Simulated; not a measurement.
# MgO (Fm-3m): Cu_i (void), q = +1, part 2 of 2

How does the lattice of MgO (Fm-3m) respond to Cu_i (void) at charge +1, and which states lie at the filling edge? The model is a cell of 54 host atoms with 1 Cu put in.

Plane-wave PAW DFT, r2SCAN; relaxation and single points of a defect supercell at fixed charge in a uniform background.

So far: The starting structure; Geometry, r2SCAN.

### Step 3. Single point

Level of this step: plane-wave PAW DFT, r2SCAN; single point of a charged defect supercell on the structure relaxed with r2SCAN; PAW set soft_1.

The relaxed structure is kept and the sampling changed to a 2×2×2 shifted mesh. This run also reports how far each state near the gap is spread.

The sampling is now a 2×2×2 shifted mesh.

File qp1.point/input.yaml:

```yaml
crystal:
  checkpoint: "../qp1.relax.run"
  host: checkpoint
total_charge: 1
basis:
  ecutwfc: 500
  xc_grid: 2
hamiltonian:
  xc: r2scan
  pseudopotentials: { kind: paw, paw: { folder: soft_1 } }
kpoints:
  mp_grid: { grid: [2, 2, 2], shift: [0.5, 0.5, 0.5] }
scf:
  occupations: { method: fermi_dirac, width: 0.01 }
  max_iter: 80
output:
  forces: true
  eigenvalues: true
  charged_corrections:
    epsilon: 3.24
    static_epsilon: 10.37
    defect_position: [0.25, 0.25, 0.916667]
  eigenstates: { localisation: true }
  populations: true
  band_densities: [{ bands: [v1, v1] }, { bands: [c1, c1] }]
  write_density: true
  write_potential: true
  volumetric_format: npy
checkpoint:
  read: "../qp1.relax.run"
  write: "../qp1.point.run"
  compress: false
  write_wavefunctions: false
  write_every: 100000
```

On the command line:

```bash
dft run input.yaml --threads 4 --pin off --max-ram 7536MiB --backend cpu --events-out ev --progress --plain --runs-dir out
```

Numbers of over 12 decimals in the logs are rounded to 6 here.

Output:

```text
[...]
crystal.checkpoint: the structure is that of <dir>, a `relax` run, at its step 10: its result, under r2scan at a charge of 1 e; 55 atoms read, 0 with a starting moment; crystal.structure_sha256 for this input is
[...]
Crystal: 55 atoms, lattice volume = 502.776 Å³
Basis set: ecut = 500 eV, 12675 PW (Γ), exchange–correlation on 144×144×144 points (8 copies of the dense FFT grid, shifted against one another)
Bands: 280, of which v1, the nominal top of the filled ones, is band 225 counted from 1 (224 counted from 0)
Symmetry: 1 space group operations
[...]
k-points: 4 of 8 (time reversal used)
[...]
Stability of the state it starts from, as read at its close in the unpolarized treatment: not read negative (Ritz values of 1 − χ₀K, real part plus size of imaginary part, from 0.97 to 1.2, by its mixing steps under no symmetry)
[...]
SCF iter   7: F=-74089.529820 eV  HF=-74089.529820 eV  |F-HF|=4.32e-8  |Δ(HF+E_count)|=   1.68e-7  Δρ=6.03e-6  dr2=9.27e-8  dr2_τ=1.20e-8  ethr=2.22e-11  ⟨swp⟩=6.0  Hψ=6752  notcnv=0
SCF 1 converged in 7 iterations: F = -74089.529820 eV  dr2 = 9.27e-8
[...]
SCF converged after 7 iterations
Free energy (F): -74089.529820 eV
[...]
Internal energy: -74089.529820 eV  (E = F + TS)
E sigma→0 (E₀):  -74089.529820 eV
Fermi energy:    11.631517 eV
[...]
--- Forces (eV/Å), atoms counted from 1 ---
  atom   1  Mg    -0.00254191    -0.00431434    -0.00076835
  atom   2  O     -0.01075082    -0.01499595    -0.04389961
  [... 3 atoms left out ...]
  atom   6  O      0.02876486     0.03106952     0.02909247
  atom   7  Mg     0.00262434     0.00639357     0.00331841
  [... 4 atoms left out ...]
  atom  12  O     -0.00949864    -0.04957488    -0.00916370
  [... 4 atoms left out ...]
  atom  17  Mg    -0.00140725    -0.00139773    -0.00077878
  [... 1 atom left out ...]
  atom  19  Mg     0.00721826    -0.00062310     0.00868773
  [... 4 atoms left out ...]
  atom  24  O     -0.04643055    -0.01167909    -0.01170792
  atom  25  Mg    -0.01533348    -0.00919646    -0.01655902
  [... 3 atoms left out ...]
  atom  29  Mg     0.00532881     0.00564908     0.00132977
  [... 25 atoms left out ...]
  atom  55  Cu     0.01431775     0.00664288     0.01137860
  max |Σ_I F_I| component: 1.51e-2 eV/Å
--- Charged-cell corrections in eV (Makov–Payne, q = +1.000 e, ε = 3.240 of the electrons, 10.370 with the ions) ---
[...]
E_corr1          = +0.807157  (monopole, q²α_M/2εL)
  F Makov-Payne    = n/a  (the rows are of the electrons' constant alone; dft place-levels tells what screens the charge)
[...]
--- Band table (eV) ---
[...]
[... further k-points left out ...]
--- Löwdin populations: 55 sites ---
  site symbol       q [e]
     0     Mg      8.4299
     1      O      7.3504
  [... 3 atoms left out ...]
     5      O      7.3445
     6     Mg      8.4504
  [... 4 atoms left out ...]
    11      O      7.3512
  [... 4 atoms left out ...]
    16     Mg      8.4308
  [... 1 atom left out ...]
    18     Mg      8.4508
  [... 4 atoms left out ...]
    23      O      7.3501
    24     Mg      8.4474
  [... 3 atoms left out ...]
    28     Mg      8.4505
  [... 25 atoms left out ...]
    54     Cu     18.3466
  spilling = 0.008472 (of n_electrons = 450.000000)
--- Band densities, each state counted as filled ---
  window                                       electrons  max residual (eV)  cut levels
  bands: [v1, v1]                               2.000000             1.9e-9           0
  bands: [c1, c1]                               2.000000             9.9e-5           0
```

Run time: 55 s. Hardware: 4 threads of Intel Xeon 6975P-C (Granite Rapids), shared host; peak memory 3.6 GiB.

Reading the cycles: dr2 is the Hartree energy of the density residual (eV), the measure of convergence; HF is the Harris–Foulkes estimate of the energy, which meets the free energy F at convergence.

Under r2SCAN at a 2×2×2 shifted mesh the largest force component on this structure is 0.05 eV/Å.

States next to the filling edge at the first k-point, on the run's own zero (eigenstates.tsv). The participation number counts the atoms that a state is spread over, of 55; bands count from 0.

```csv
spin,band,energy (eV),occupation,participation,largest share on,share
both,219,7.938,2.00,21.0,O46,0.10
both,220,8.871,2.00,2.1,Cu55,0.68
both,221,8.873,2.00,2.1,Cu55,0.69
both,222,9.348,2.00,2.5,Cu55,0.62
both,223,9.405,2.00,2.7,Cu55,0.58
both,224,9.413,2.00,2.7,Cu55,0.58
both,225,13.846,0.00,37.5,Cu55,0.07
both,226,15.537,0.00,32.4,Cu55,0.10
both,227,16.328,0.00,47.4,O6,0.05
both,228,16.640,0.00,34.6,O12,0.07
both,229,16.647,0.00,35.1,O24,0.06
```

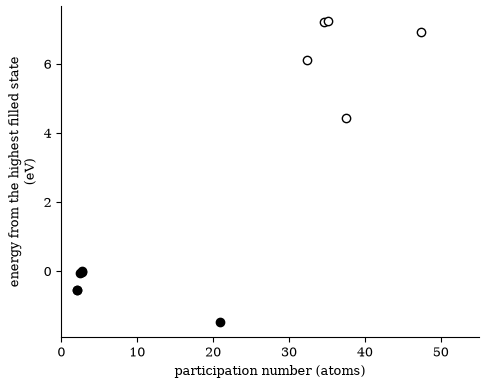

States next to the filling edge at the first k-point: energy against spread. Filled marks are occupied, open marks empty.

Under r2SCAN at the first k-point of a 2×2×2 shifted mesh, the highest filled state is spread over 3 of 55 atoms, and the lowest empty one, 4.43 eV above it, is spread over 37 of 55 atoms.

Löwdin populations of the atoms near the centre, and their excess over far atoms of the same element, which can also hold differences between inequivalent host sites (the log counts sites from 0):

```csv
atom,distance from the centre (Å),electrons,excess
Cu55,0.04,18.347,-
O12,1.93,7.351,-0.071
O2,1.94,7.350,-0.072
O24,1.94,7.350,-0.072
O6,1.96,7.345,-0.078
Mg25,2.14,8.447,0.014
Mg7,2.16,8.450,0.017
Mg29,2.16,8.451,0.018
```

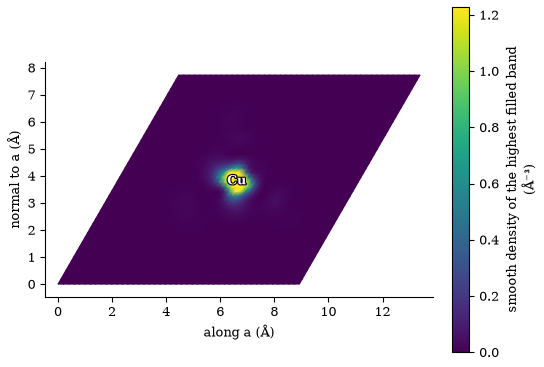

Smooth density of the highest filled band in the ac plane at fractional y = 0.250, through the centre, with atoms of Cu within 0.45 Å of it.

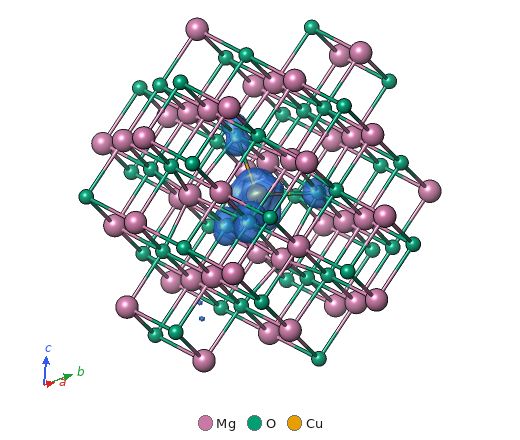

Surface of smooth density of the highest filled band = 0.06 Å⁻³, which holds about 70 % of the integral of its size. Atoms within 5.5 Å of the centre are drawn.

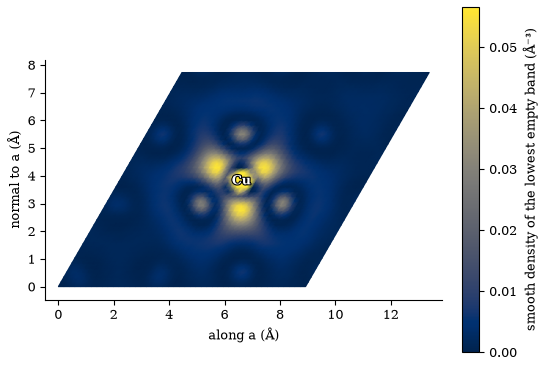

Smooth density of the lowest empty band in the ac plane at fractional y = 0.250, through the centre, with atoms of Cu within 0.45 Å of it.

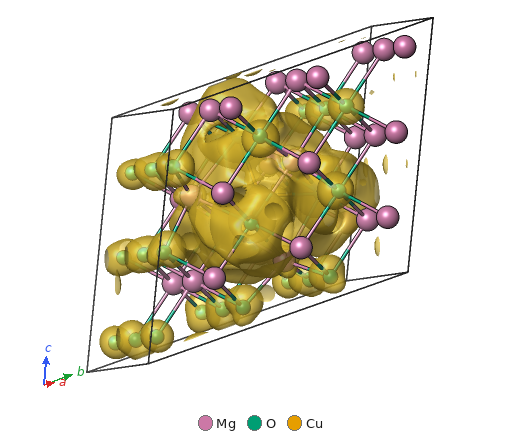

Surface of smooth density of the lowest empty band = 0.0046 Å⁻³, which holds about 70 % of the integral of its size. Bonds to atoms that aren't drawn are left out.

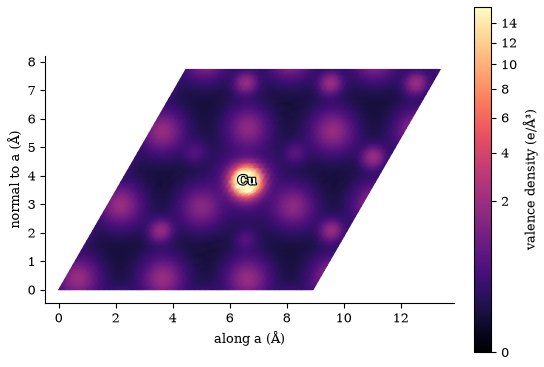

Valence density in the ac plane at fractional y = 0.250, through the centre, with atoms of Cu within 0.45 Å of it. It is the smooth field of the valence electrons, not physical close to the nuclei. The colour scale is stretched toward low values.

From the caveats of place-levels on the r2SCAN run of this state at a 2×2×2 shifted mesh, each cut to its opening words:

- charge +1: it parts from the run at its places by a charge that spreads by about 1.6 Å along one vector (1.3 Å or more is wide), by its potential at epsilon 3.24, taken [...]

### Step 4. Results

- charge: +1
- total moment: none, the run has no spin polarisation
- energy gained in the first finished relaxation of this state as set up: 7.29 eV, from the start as set up
- largest displacement from the places given at the start: 0.35 Å
- neighbours of Cu55: O 1.92, O 1.95, O 1.95, O 1.95, Mg 2.15, Mg 2.15, Mg 2.15, Mg 2.17 Å
- highest filled state at the first k-point: spread over 3 of 55 atoms
- lowest empty state at the first k-point: 4.43 eV above it, spread over 37 of 55 atoms

At charge +1 the cell relaxes by 7.29 eV from its start (a figure that depends in part on that start) in its first finished relaxation; after the last one (r2SCAN) atoms stand up to 0.35 Å from the places given at the start; at the first k-point the highest filled state is spread over 3 of 55 atoms and the lowest empty one lies 4.43 eV above it. place-levels (r2SCAN) holds charge +1 at 0 μB, and puts (+2/+1) at 0.17 eV and (+1/0) at 5.72 eV (with band filling) above the valence top, with a gap of 5.68 eV. The energy fell by 7.287 eV from the randomly displaced start; against the sites as typed, Mg19 ends farthest off, by 0.35 Å, once the mean shift is taken out. Against a neutral run at the same places, place-levels reads the difference in charge as wide (1.57 Å where it is widest against the cell, wide from 1.26 Å); the carrier so read can be that of either run. Keep in mind: the images are only 8.9 Å apart; r2SCAN makes the gap too small and tends to spread out bound carriers.

[Logs are printed without paths, hosts, clocks, repeated set-up lines and the standing remarks that a program may print on its own settings, such as how far it seeks lower states.]

[Hosts, paths, dates, database ids (printed as entryN), source tags and the programs' standing remarks are cut or masked in the printed files.]

[A defect's name tells the site on which it was built; relaxed atoms can leave that site.]

[For some hosts the program warned that the k-mesh of the response run may be too coarse for force constants and the static dielectric constant; such warnings are not shown here.]
